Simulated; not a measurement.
# Be3Se2O: one candidate of a structure search

Where does this trial cell of Be3Se2O go when cell and atoms are let free?

Computed with an electronic-structure code (DFT PBE, scalar-relativistic, plane waves, PAW, unless a step's input says otherwise).

1 further run of the same task is left out (it didn't finish).

### Step 1. The system as given

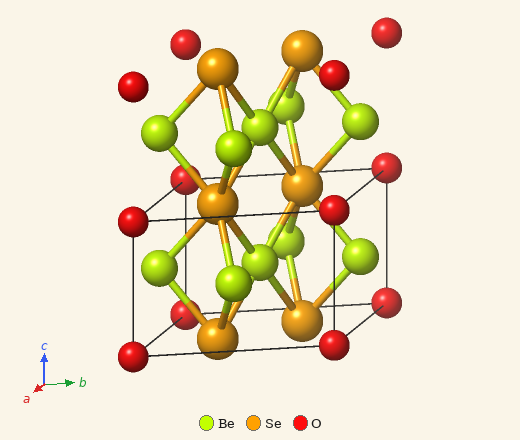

The starting structure, seen slightly off an axis (beryllium green, selenium orange, oxygen red). 1×1×2 cells are drawn. Atoms on the faces are drawn again on the opposite ones.

Structure file:

```
CELL_PARAMETERS angstrom
5.29387 0.00000 0.00000
-2.64694 4.58463 0.00000
0.00000 0.00000 3.50390
ATOMIC_POSITIONS crystal
Be 0.50000 0.00000 0.50000
Be 0.00000 0.50000 0.50000
Be 0.50000 0.50000 0.50000
Se 0.66667 0.33333 0.00000
Se 0.33333 0.66667 0.00000
O 0.00000 0.00000 0.00000
```

A structure generator made this guess: species swapped into a database cell of GdSi2Rh3 (P6/mmm, No. 191), with O on the Gd sites, Se on the Si sites and Be on the Rh sites. Lengths come from tabulated atomic sizes and are only a guess.

### Step 2. The guess as it stands, on a coarse mesh

input.yaml

```yaml
crystal:
  lattice:
    - [5.29387493, 0.0, 0.0]
    - [-2.64693747, 4.58463018, 0.0]
    - [0.0, 0.0, 3.50390335]
  atoms:
    - { symbol: Be, position: [0.5, 0.0, 0.5] }
    - { symbol: Be, position: [0.0, 0.5, 0.5] }
    - { symbol: Be, position: [0.5, 0.5, 0.5] }
    - { symbol: Se, position: [0.66666667, 0.33333333, 0.0] }
    - { symbol: Se, position: [0.33333333, 0.66666667, 0.0] }
    - { symbol: O, position: [0.0, 0.0, 0.0] }
basis:
  ecutwfc: 420
kpoints:
  mp_grid: { grid: [6, 6, 6] }
hamiltonian:
  xc: pbe
scf:
  occupations: { method: gaussian, width: 0.1 }
  lower_state_search: "off"
output:
  forces: true
  stress: true
  eigenvalues: true
```

On the command line:

```console
> dft run input.yaml --threads 1 --pin off --max-ram 2560MiB --backend cpu --events-out ev --progress --plain --runs-dir out
```

Log, shortened:

```text
[...]
SCF converged after 6 iterations
Free energy (F): -11777.331422 eV
[...]
E sigma→0 (E₀):  -11777.317001 eV
Entropy (-TS):   -0.028841 eV (-4.807 meV/atom)
Fermi energy:    7.775149 eV
[...]
--- Forces (eV/Å), atoms counted from 1 ---
  atom   1  Be     0.00000000     0.00000000     0.00000000
  atom   2  Be     0.00000000     0.00000000     0.00000000
  atom   3  Be     0.00000000     0.00000000     0.00000000
  atom   4  Se    -0.00000000     0.00000000     0.00000000
  atom   5  Se     0.00000000    -0.00000000     0.00000000
  atom   6  O     -0.00000000    -0.00000000     0.00000000
[...]
--- Stress (GPa, compression-positive) ---
        9.375873       0.000000       0.000000
        0.000000       9.375873       0.000000
        0.000000       0.000000     -14.267004
  P = ⅓ Tr σ = 1.4949 GPa (14.949 kbar)
--- Band table (eV; the first three rows and the last of 28) ---
  k-point 0: bands = ["-40.9044", "-40.9006", "-40.8832", "-40.8832", "-40.8810", "-40.8810", "-40.8149", "-40.8149", "-40.8108", "-40.8108", "-8.5754", "-7.1701", "-6.1374", "1.3793", "1.3793", "2.6979", "3.4996", "3.4996", "5.7496", "7.2770", "7.5227", "7.9138", "7.9138", "8.8910", [...]
[...]
```

Run time: 3.3 s. Hardware: 1 thread of Intel Xeon at 2.70GHz, shared host; peak memory 0.39 GiB.

Read-out: pressure 1.5 GPa, largest force 0.00 eV/Å, gap on this mesh none (metal). The relaxation goes to the converged mesh at once.

### Step 3. Spin check on a coarse mesh

input.yaml: that of step 2 with these lines changed.

```diff
@@ -11,3 +11,3 @@
     - { symbol: Se, position: [0.33333333, 0.66666667, 0.0] }
-    - { symbol: O, position: [0.0, 0.0, 0.0] }
+    - { symbol: O, position: [0.0, 0.0, 0.0], spin: 1.0 }
 basis:
@@ -25 +25,4 @@
   eigenvalues: true
+  populations: true
+magnetization:
+  spin_polarized: true
```

On the command line:

```console
> dft run input.yaml --threads 1 --pin off --max-ram 2560MiB --backend cpu --events-out ev --progress --plain --runs-dir out
```

Log, shortened:

```text
[...]
SCF converged after 23 iterations
Magnetization: 1.2262 μB (22.6131 up, 21.3869 down)
Absolute magnetization: 1.2688 μB (∫|ρ↑−ρ↓|, with the PAW one-centre terms)
Spin contamination: 0.0382 ħ² per cell (⟨S²⟩ above its minimum at these occupations)
[...]
        0.000000       0.000000     -13.698520
  P = ⅓ Tr σ = 2.6665 GPa (26.665 kbar)
--- Band table (eV; the first three rows and the last of 56) ---
[...]
--- Löwdin populations: 6 sites ---
  site symbol       q [e]    m [muB]
     0     Be      0.7482     0.0359
     1     Be      0.7482     0.0359
     2     Be      0.7482     0.0359
     3     Se     16.8641     0.0813
     4     Se     16.8641     0.0813
     5      O      6.7405     0.9398
  spilling = 0.029244 (of n_electrons = 44.000000)
```

Run time: 16 s. Hardware: 1 thread of Intel Xeon at 2.70GHz, shared host; peak memory 0.44 GiB.

By site:

```tsv
atom	moment in the atom's sphere (μB)	Löwdin electrons
Be1	0.03	0.75
Be2	0.03	0.75
Be3	0.03	0.75
Se4	0.05	16.86
Se5	0.05	16.86
O6	0.93	6.74
```

The Löwdin counts miss 1.29 of the 44 electrons, which the atomic orbitals do not span, so they are no charges.

The same cell is solved with trial moments on O. The largest site moment that stays is 0.93 μB and the cell's total 1.23 μB. The workflow keeps spin only above 0.25 μB on a site, so spin is kept from here on.

(Part 1 of 3 ends here.)
